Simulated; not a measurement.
# Vibrational modes of BiClO

BiClO, tetragonal, space group P4/nmm (No. 129), with a = 3.880 Å and c = 7.395 Å. Drawn is one of the zone-centre modes. The arrows give direction and relative size of each atom's displacement. Modes computed with PBEsol, with spin–orbit coupling by linear response (a plane-wave cutoff of 420 eV and 6 × 6 × 4 k-points), at the computed lattice constants.

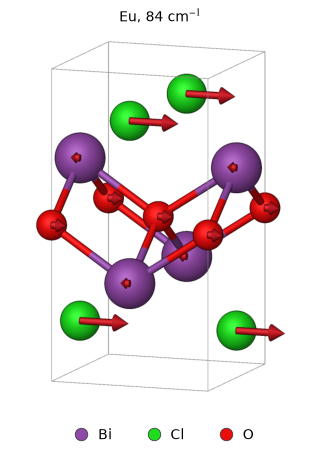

The Eu mode at 84 cm⁻¹ is twofold, so the motion can also point elsewhere; in it Cl has 79 % of the kinetic energy.

Cost of the run (DFPT phonons, PBEsol, spin-orbit, BiClO, 6 atoms, k-mesh 6×6×4, cutoff 420 eV): 6.1 min of wall time on 4 threads of Intel Xeon at 2.50GHz (Skylake/Cascade Lake), shared host.
